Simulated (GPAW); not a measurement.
**Li2HN (R3m): G0W0 on several meshes in GPAW**

Wanted: mesh dependence and cost of G0W0 for Li2HN (R3m).

Method: LDA and many-body steps on it, plane waves, in GPAW 26.7.0.

## Step 1: The starting structure

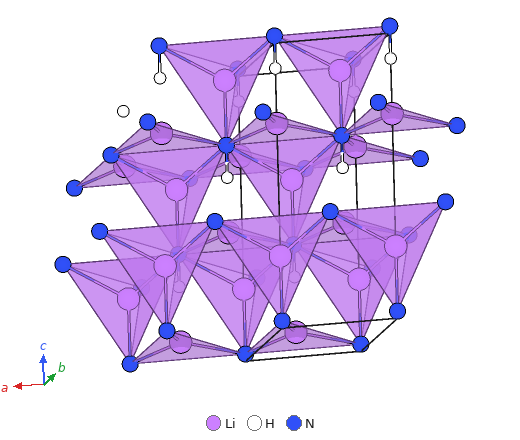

The starting structure, seen from a free direction (lithium purple, hydrogen white, nitrogen blue). 2×1×1 cells are drawn. This picture shows the conventional cell, with its axes. Bonds to atoms that aren't drawn are left out. Some periodic images of atoms are drawn too.

Structure file:

```xyz
4
Lattice="1.8016 1.0401 3.0323 -1.8016 1.0401 3.0323 0.0000 -2.0803 3.0323" Properties=species:S:1:pos:R:3 pbc="T T T"
Li    0.0000    0.0000    2.5673
Li    0.0000    0.0000    6.7977
H     0.0000    0.0000    0.8052
N     0.0000    0.0000    8.8698
```

The cell and positions are those that the Materials Project relaxed with its own functionals (PBE, PBE+U or r2SCAN), kept fixed.

## Step 2: Empty states on the mesh, 4×4×4 mesh, 228 bands

This step: GPAW 26.7.0; DFT, LDA, plane waves, PAW.

The sums over transitions need many empty states on a uniform mesh; this step solves for them.

The input, run.py:

```python
import json
import numpy as np
from gpaw.mpi import world
from gpaw import GPAW

calc = GPAW('gs.gpw').fixed_density(kpts={'size': (4, 4, 4), 'gamma': True},
    parallel={'domain': 1, 'band': 1},
    txt='nscf.txt')
calc.diagonalize_full_hamiltonian(nbands=228)
calc.write('full.gpw', mode='all')
res = {}
kpts = calc.get_ibz_k_points()
res['kpts'] = kpts
res['eigenvalues'] = [calc.get_eigenvalues(kpt=k) for k in range(len(kpts))]
res['n_electrons'] = calc.get_number_of_electrons()

if world.rank == 0:
    with open('result.json', 'w') as f:
        json.dump(res, f, default=lambda x: x.tolist())
```

The run is started by

```sh
$ mpirun -n 4 gpaw python run.py
```

Numbers of over 12 decimals in the logs are rounded to 6 here.

What it wrote:

```text
Diagonalizing LCAO Hamiltonian
Converting LCAO to pw mode
convergence criteria:
- Maximum integral of absolute [eigenst]ate change: 4e-08 eV^2 / valence electron
maximum number of iterations: 100

SCF iterations
|iter     |     time |      energy | eigst |  dens |
|iter:   1|  |             | +1.20 |       |
|iter:   2|  |             | -1.04 |       |
|iter:   3|  |             | -2.71 |       |
|iter:   4|  |             | -4.46 |       |
|iter:   5|  |             | -5.83 |       |
|iter:   6|  |             | -7.37 |       |
|iter:   7|  |             | -8.01c|       |
SCF steps: 7
  __  _  _
 | _ |_)|_||  |
 |__||  | ||/\| - 26.7.0

Input parameters:
  mode=PW(ecut=600.0),
  convergence={'density': 1e-06, 'bands': -3},
  gpts=array([21, 21, 21]),
  kpts=MonkhorstPack(size=(4, 4, 4), gamma=True),
  maxiter=100,
  nbands=12,
  occupations=Occupations(name='fermi-dirac', width=0.001, fixmagmom=False),
  parallel={'domain': 1, 'band': 1},
  xc=XC(name='LDA')
Matrix size: 1140x1140
# Writing to full.gpw (mode='all')
  [... matrices ...]

timing:  # [seconds]
  Total: 7.027  # ━━━━━━━━━━━━━━━━━━━━━━━━━━━━━━━━━━━━━━━━━━━━━━━━━━━━━━━━━━━
```

The job ended after 9.8 s (4 MPI ranks of Arm Neoverse V2, shared host; peak memory 1.1 GiB).

Numbers from this step:

```yaml
gap: 2.419 eV
k_of_the_valence_top: 0, 0, 0
k_of_the_conduction_bottom: 0, 0, 0
least_direct_gap: 2.419 eV
k_points_computed: 13
lowest_point_of_the_top_converged_band_above_the_valence_top: 192.5220 eV
```

On this mesh the gap is 2.419 eV.

## Step 3: 4×4×4

Now the one-shot GW correction: screening in the RPA, then the self-energy of the levels asked for.

This step: G0W0 on LDA, plane waves, PAW.

The input, run.py:

```python
import json
import numpy as np
from gpaw.mpi import world
from gpaw.response.g0w0 import G0W0

gw = G0W0('full.gpw',
    filename='gw',
    kpts=[0],
    bands=(2, 6),
    ecut=60,
    nbands=35,
    integrate_gamma='WS',
    ppa=True)
gw.calculate()
res = {mode: {k: v for k, v in r.items() if k != 'sigma_eskwn'}
       for mode, r in gw.all_results.items()}

if world.rank == 0:
    with open('result.json', 'w') as f:
        json.dump(res, f, default=lambda x: x.tolist())
```

The run is started by

```sh
$ mpirun -n 4 gpaw python run.py
```

What it wrote:

```text
Using integrator: PointIntegrator
FrequencyGridDescriptor(from 0.000+0.000j to 0.000+27.211j eV, 2 points)
Nonperiodic BCs:  [False False False]
Using integrator: PointIntegrator
FrequencyGridDescriptor(from 0.000+0.000j to 0.000+27.211j eV, 2 points)
Nonperiodic BCs:  [False False False]
  ___  _ _ _
 |   || | | |
 | | || | | |
 |__ ||_____|
 |___|

BZ k-points: Symmetries present (total): 6

  [... matrices ...]
64 k-points: 4 x 4 x 4 Monkhorst-Pack grid + [1/8,1/8,1/8]
13 k-points in the irreducible part of the Brillouin zone
       k-points in crystal coordinates                weights
   0:     0.00000000    0.00000000    0.00000000          1/64
   1:     0.25000000    0.00000000   -0.25000000          6/64
   2:     0.25000000    0.00000000    0.00000000          6/64
   3:     0.25000000    0.25000000   -0.25000000          6/64
   4:     0.25000000    0.25000000    0.00000000          6/64
   5:     0.25000000    0.25000000    0.25000000          2/64
   6:     0.50000000    0.00000000    0.00000000          3/64
   7:     0.50000000    0.25000000   -0.25000000          6/64
   8:     0.50000000    0.25000000    0.00000000         12/64
   9:     0.50000000    0.25000000    0.25000000          6/64
          ...
  12:     0.50000000    0.50000000    0.50000000          1/64

Distributing spins, k-points and bands (1 x 1 x 4) over 4 processes
Number of blocks: 1

Quasi particle states:
k-points (IBZ indices): [0]
Band range: (2, 6)
  [... matrices ...]
Computational parameters:
Plane wave cut-off: 60 eV
Number of bands: 35
Coulomb cutoff: None
Broadening: 0.1 eV

fxc modes: GW
Kernel: RPA
Using Godby-Needs plasmon-pole approximation:
  Fitting energy: i*E0, E0 = 1.000 Hartree
Summing all q:

Calculating screened Coulomb potential
No Coulomb truncation
FrequencyGridDescriptor(from 0.000+0.000j to 0.000+27.211j eV, 2 points)
Removing empty qpoint cache files...

Calculating chi0 body with:
    Ground state adapter containing:
    Number of spins: 1
    Number of kpoints: 64
    Number of irreducible kpoints: 13
    Number of completely occupied states: 4
    Number of partially occupied states: 4
    Occupied states memory: 0.565247 M / cpu

    Linear response parametrization:
    q_c: [0.0, 0.0, 0.0]
    Number of frequency points: 2
    Planewave cutoff: 60.0
    Number of bands: 35
    Number of planewaves: 27
    Broadening (eta): 1e-06
    comm.size: 4
    kncomm.size: 4
    blockcomm.size: 1

    Memory estimate of potentially large arrays:
        chi0_wGG: 0.022247 M / cpu
Integrating chi0 body.

Symmetries of q_c:
    Direct symmetries (Uq -> q): 6
    Indirect symmetries (TUq -> q): 6
In total 12 allowed symmetries.

  [... matrices ...]
13 groups of equivalent kpoints. 79.6875% reduction.

Integral kind: response function
Integrating chi0 head and wings.

Symmetries of q_c:
    Direct symmetries (Uq -> q): 6
    Indirect symmetries (TUq -> q): 6
In total 12 allowed symmetries.

  [... matrices ...]
13 groups of equivalent kpoints. 79.6875% reduction.

Integral kind: response function wings

Calculating chi0 body with:
    Ground state adapter containing:
    Number of spins: 1
    Number of kpoints: 64
    Number of irreducible kpoints: 13
    Number of completely occupied states: 4
    Number of partially occupied states: 4
    Occupied states memory: 0.565247 M / cpu

[... the further q-points ...]

Results:
f:      Occupation numbers
eps:     KS-eigenvalues [eV]
vxc:     KS vxc [eV]
exx:     Exact exchange [eV]
sigma:   Self-energies [eV]
dsigma:  Self-energy derivatives
Z:       Renormalization factors
qp:      QP-energies [eV]

k-point 0 (0): (0.000, 0.000, 0.000)                GW
band       f     eps     vxc     exx   sigma  dsigma       Z      qp
                                                                   GW
   2   1.000   1.493 -16.767 -20.555   3.266  -0.284   0.779   1.087
   3   1.000   1.493 -16.767 -20.555   3.266  -0.284   0.779   1.086
   4   0.000   3.912 -11.212  -6.654  -3.303  -0.217   0.822   4.943
   5   0.000   8.139  -9.635  -4.160  -3.669  -0.214   0.824   9.627
```

The job ended after 7.8 s (4 MPI ranks; peak memory 0.83 GiB; 31 s of CPU time).

Numbers from this step:

```yaml
g0w0_gap_on_the_points_computed: 3.857 eV
least_direct_g0w0_gap_on_the_computed_points: 3.857 eV
z_at_the_valence_top: 0.7789
z_at_the_conduction_bottom: 0.8220
starting_gap_on_the_mesh: 2.419 eV
k_of_the_valence_top: 0, 0, 0
k_of_the_conduction_bottom: 0, 0, 0
```

The gap on the mesh goes from 2.42 eV to 3.86 eV, a correction of +1.44 eV.

## Step 4: Empty states on the mesh, 6×6×6 mesh, 45 bands

This step: DFT, LDA, plane waves, PAW.

The input, run.py:

```python
import json
import numpy as np
from gpaw.mpi import world
from gpaw import GPAW

calc = GPAW('gs.gpw').fixed_density(kpts={'size': (6, 6, 6), 'gamma': True},
    nbands=52,
    convergence={'bands': 45},
    txt='nscf.txt')
calc.write('full.gpw', mode='all')
res = {}
kpts = calc.get_ibz_k_points()
res['kpts'] = kpts
res['eigenvalues'] = [calc.get_eigenvalues(kpt=k) for k in range(len(kpts))]
res['n_electrons'] = calc.get_number_of_electrons()

if world.rank == 0:
    with open('result.json', 'w') as f:
        json.dump(res, f, default=lambda x: x.tolist())
```

The run is started by

```sh
$ mpirun -n 4 gpaw python run.py
```

What it wrote:

```text
Diagonalizing LCAO Hamiltonian
Converting LCAO to pw mode
convergence criteria:
- Maximum integral of absolute [eigenst]ate change: 4e-08 eV^2 / valence electron
maximum number of iterations: 100

SCF iterations
|iter     |     time |      energy | eigst |  dens |
|iter:   1|  |             | +4.27 |       |
|iter:   2|  |             | +3.00 |       |
|iter:   3|  |             | +1.92 |       |
[...]
|iter:  11|  |             | -6.82 |       |
|iter:  12|  |             | -7.32 |       |
|iter:  13|  |             | -7.81c|       |
SCF steps: 13
  __  _  _
 | _ |_)|_||  |
 |__||  | ||/\| - 26.7.0

Input parameters:
  mode=PW(ecut=600.0),
  convergence={'bands': 45},
  gpts=array([21, 21, 21]),
  kpts=MonkhorstPack(size=(6, 6, 6), gamma=True),
  maxiter=100,
  nbands=52,
  occupations=Occupations(name='fermi-dirac', width=0.001, fixmagmom=False),
  parallel={},
  xc=XC(name='LDA')
# Writing to full.gpw (mode='all')
  [... matrices ...]

timing:  # [seconds]
  Total: 0.035  # ━━━━━━━━━━━━━━━━━━━━━━━━━━━━━━━━━━━━━━━━━━━━━━━━━━━━━━━━━━━
```

The job ended after 12 s (4 MPI ranks; peak memory 0.67 GiB; 49 s of CPU time).

This step gave:

```
gap                                                           : 2.419 eV
k of the valence top                                          : 0, 0, 0
k of the conduction bottom                                    : 0, 0, 0
least direct gap                                              : 2.419 eV
k points computed                                             : 32
lowest point of the top converged band, above the valence top : 55.3769 eV
```

On this mesh the gap is 2.419 eV.

## Step 5: 6×6×6

This step: G0W0 on LDA, plane waves, PAW.

The input, run.py:

```python
import json
import numpy as np
from gpaw.mpi import world
from gpaw.response.g0w0 import G0W0

gw = G0W0('full.gpw',
    filename='gw',
    kpts=[0],
    bands=(2, 6),
    ecut=60,
    nbands=35,
    integrate_gamma='WS',
    ppa=True)
gw.calculate()
res = {mode: {k: v for k, v in r.items() if k != 'sigma_eskwn'}
       for mode, r in gw.all_results.items()}

if world.rank == 0:
    with open('result.json', 'w') as f:
        json.dump(res, f, default=lambda x: x.tolist())
```

The run is started by

```sh
$ mpirun -n 4 gpaw python run.py
```

What it wrote:

```text
Using integrator: PointIntegrator
FrequencyGridDescriptor(from 0.000+0.000j to 0.000+27.211j eV, 2 points)
Nonperiodic BCs:  [False False False]
Using integrator: PointIntegrator
FrequencyGridDescriptor(from 0.000+0.000j to 0.000+27.211j eV, 2 points)
Nonperiodic BCs:  [False False False]
  ___  _ _ _
 |   || | | |
 | | || | | |
 |__ ||_____|
 |___|

BZ k-points: Symmetries present (total): 6

  [... matrices ...]
216 k-points: 6 x 6 x 6 Monkhorst-Pack grid + [1/12,1/12,1/12]
32 k-points in the irreducible part of the Brillouin zone
       k-points in crystal coordinates                weights
   0:     0.00000000    0.00000000    0.00000000          1/216
   1:     0.16666667    0.00000000   -0.16666667          6/216
   2:     0.16666667    0.00000000    0.00000000          6/216
[...]
9:     0.33333333    0.00000000    0.00000000          6/216
          ...
  31:     0.50000000    0.50000000    0.50000000          1/216

Distributing spins, k-points and bands (1 x 1 x 4) over 4 processes
Number of blocks: 1

Quasi particle states:
k-points (IBZ indices): [0]
Band range: (2, 6)
  [... matrices ...]
Computational parameters:
Plane wave cut-off: 60 eV
Number of bands: 35
Coulomb cutoff: None
Broadening: 0.1 eV

fxc modes: GW
Kernel: RPA
Using Godby-Needs plasmon-pole approximation:
  Fitting energy: i*E0, E0 = 1.000 Hartree
Summing all q:

Calculating screened Coulomb potential
No Coulomb truncation
FrequencyGridDescriptor(from 0.000+0.000j to 0.000+27.211j eV, 2 points)
Removing empty qpoint cache files...

Calculating chi0 body with:
    Ground state adapter containing:
    Number of spins: 1
    Number of kpoints: 216
    Number of irreducible kpoints: 32
    Number of completely occupied states: 4
    Number of partially occupied states: 4
    Occupied states memory: 0.565247 M / cpu

    Linear response parametrization:
    q_c: [1.3877787807814457e-17, 1.3877787807814457e-17, 1.3877787807814457e-17]
    Number of frequency points: 2
    Planewave cutoff: 60.0
    Number of bands: 35
    Number of planewaves: 27
    Broadening (eta): 1e-06
    comm.size: 4
    kncomm.size: 4
    blockcomm.size: 1

    Memory estimate of potentially large arrays:
        chi0_wGG: 0.022247 M / cpu
Integrating chi0 body.

Symmetries of q_c:
    Direct symmetries (Uq -> q): 6
    Indirect symmetries (TUq -> q): 6
In total 12 allowed symmetries.

  [... matrices ...]
32 groups of equivalent kpoints. 85.185185% reduction.

Integral kind: response function
Integrating chi0 head and wings.

Symmetries of q_c:
    Direct symmetries (Uq -> q): 6
    Indirect symmetries (TUq -> q): 6
In total 12 allowed symmetries.

  [... matrices ...]
32 groups of equivalent kpoints. 85.185185% reduction.

Integral kind: response function wings

Calculating chi0 body with:
    Ground state adapter containing:
    Number of spins: 1
    Number of kpoints: 216
    Number of irreducible kpoints: 32
    Number of completely occupied states: 4
    Number of partially occupied states: 4
[... the further q-points ...]

Results:
f:      Occupation numbers
eps:     KS-eigenvalues [eV]
vxc:     KS vxc [eV]
exx:     Exact exchange [eV]
sigma:   Self-energies [eV]
dsigma:  Self-energy derivatives
Z:       Renormalization factors
qp:      QP-energies [eV]

k-point 0 (0): (0.000, 0.000, 0.000)                GW
band       f     eps     vxc     exx   sigma  dsigma       Z      qp
                                                                   GW
   2   1.000   1.493 -16.767 -20.508   3.227  -0.283   0.779   1.092
   3   1.000   1.493 -16.767 -20.508   3.226  -0.283   0.779   1.091
   4   0.000   3.912 -11.212  -6.718  -3.250  -0.215   0.823   4.936
   5   0.000   8.139  -9.635  -4.168  -3.653  -0.212   0.825   9.636
```

Wall time 40 s (4 MPI ranks); peak memory 0.83 GiB; 2.6 min of CPU time.

Numbers from this step:

* G0W0 gap on the points computed: 3.845 eV
* least direct G0W0 gap on the computed points: 3.845 eV
* Z at the valence top: 0.7793
* Z at the conduction bottom: 0.8232
* starting gap on the mesh: 2.419 eV
* k of the valence top: 0, 0, 0
* k of the conduction bottom: 0, 0, 0

Against G0W0 in GPAW (4×4×4 mesh, 35 bands, screening to 60 eV, Godby-Needs plasmon pole), the gap moves by −0.012 eV.

## Step 6: The runs together

Times are wall times on 4 MPI ranks of Arm Neoverse V2, shared host, good to a factor of about two.

```
  run   mesh  bands  screening cutoff (eV)  DFT gap (eV)  gap on the mesh (eV)  direct (eV)   time
4×4×4  4×4×4     35                     60         2.419                 3.857        3.857  7.8 s
6×6×6  6×6×6     35                     60         2.419                 3.845        3.845   40 s
```

## Step 7: Summary of results

```
4×4×4        : 3.857 eV
6×6×6        : 3.845 eV
known limits : not at the basis limit; coarse k mesh
```

In words: 6×6×6: −0.012 eV against 4×4×4. Bands and cutoff are finite, so the gap is not at the basis limit. The miss can reach some tenths of an eV and take either sign; the mesh is an error of its own. These stock PAW sets were not made for GW. In the G0W0 runs levels were corrected at 1 k point alone, so a gap called «on the mesh» is the least over those, and an edge elsewhere would be missed. The 4×4×4 mesh is coarse for this cell, which bears on the long-range parts of exchange and screening.

[Paths, hosts, dates, memory and timing lines, banners, echoed tables and standing remarks are left out of the program output.]

[Logs are printed without paths, hosts, clocks, repeated set-up lines and the standing remarks that a program may print on its own settings, such as how far it seeks lower states.]

[Runs of the session that timed out or met a known fault of the program may be left out.]

[Hosts, paths, dates, database ids (printed as entryN), source tags and the programs' standing remarks are cut or masked in the printed files.]
